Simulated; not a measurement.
# O_i in Al₂O₃ by PBEsol and r²SCAN

An O interstitial, placed in a void with 8 neighbours (O_i) in Al₂O₃ (R3̄c), in a supercell of 80 atoms, run with PBEsol and with r²SCAN, both on PBEsol geometries, the first with 2 × 2 × 2 k-points, the second with 1 × 1 × 1 k-points. Chemical potentials are those of the pure elements in each functional. For O this is the O-rich limit, where the defect costs the least; other conditions shift all charge states alike. Each panel has its own valence edge at zero. The table lists the levels that lie inside the gap in both.

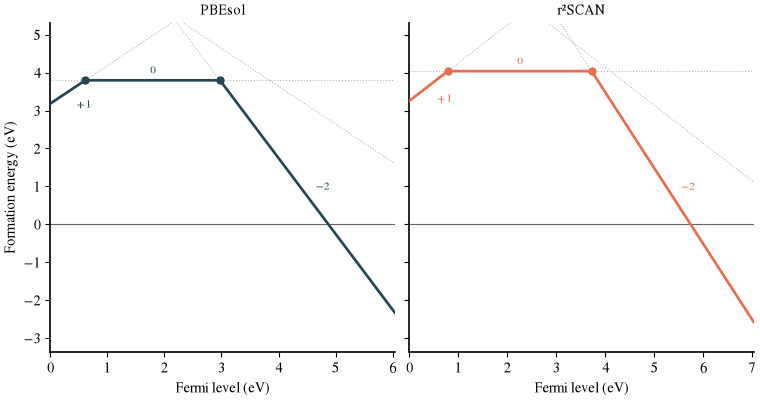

| level above the valence edge (eV) | PBEsol | r²SCAN |
| --- | --- | --- |
| ε(+1/0) | 0.61 | 0.79 |
| ε(0/−2) | 2.97 | 3.72 |
| gap | 6.04 | 7.03 |

The gap opens from 6.04 eV in PBEsol to 7.03 eV in r²SCAN. Through the gap the lowest state goes +1 → 0 → −2 in both. Of the levels inside both gaps, counted from each one's valence edge, ε(0/−2) moves the most, up by 0.75 eV. Under these conditions the neutral defect costs 3.80 eV in PBEsol and 4.04 eV in r²SCAN. The k-points differ too, so differences of a tenth of an eV needn't come from the functional. Charge states from +1 to −2 were run. Only this site was run; in some charge states another one may be lower. Where a line runs below zero the crystal would take up the defect until the Fermi level has moved. Dotted lines continue the other charge states.

Unless a measurement is named, the values are calculated.

Wall times in the study that this comes from, which may hold more runs than are used here, all on 4 threads of Intel Xeon Platinum 8259CL at 2.50GHz (Skylake/Cascade Lake), shared host:

| run | level | formula | atoms | charge | k-mesh | cutoff | runs | wall time |
| --- | --- | --- | --- | --- | --- | --- | --- | --- |
| relaxation of atoms | PBEsol | Al32O49 | 81 | -2 to 0 | 1×1×1 | 420 eV | 2 | 78 s to 2.8 min each |
| relaxation of atoms | PBEsol, spin-polarised | Al32O49 | 81 | -2 to +1 | 1×1×1 | 420 eV | 4 | 64 s to 3.3 min each |
| relaxation of atoms and bands | PBEsol | Al2O3 | 10 | 0 | 2×2×2 | 420 eV | 1 | 2.8 s |
| SCF, from a saved state | PBEsol | Al32O49 | 81 | -2 to 0 | 2×2×2 | 420 eV | 6 | 41 to 60 s each |
| SCF and fields at the nuclei, from a saved state | PBEsol, spin-polarised | Al32O49 | 81 | -2 to +1 | 2×2×2 | 420 eV | 4 | 1.7 to 1.9 min each |
| SCF and bands | PBEsol | Al2O3 | 10 | 0 | 4×4×4 | 420 eV | 1 | 3.2 s |
| place-levels (post-processing) | PBEsol | Al32O49 | 81 | 0 | – | – | 1 | 1 s |
| SCF | r2SCAN | Al32O49 | 81 | -2 to 0 | 1×1×1 | 500 eV | 2 | 26 to 27 s each |
| SCF and fields at the nuclei | r2SCAN, spin-polarised | Al32O49 | 81 | -2 to +1 | 1×1×1 | 500 eV | 4 | 73 to 80 s each |
| SCF | r2SCAN | Al2O3 | 80 | 0 | 1×1×1 | 500 eV | 1 | 19 s |
| SCF and bands | r2SCAN | Al2O3 | 10 | 0 | 7×7×7 | 500 eV | 1 | 8.6 s |
| place-levels (post-processing) | r2SCAN | Al32O49 | 81 | 0 | – | – | 1 | 0.68 s |

Each time is that of one step. Some steps read the files of earlier runs, which need not all be listed here.
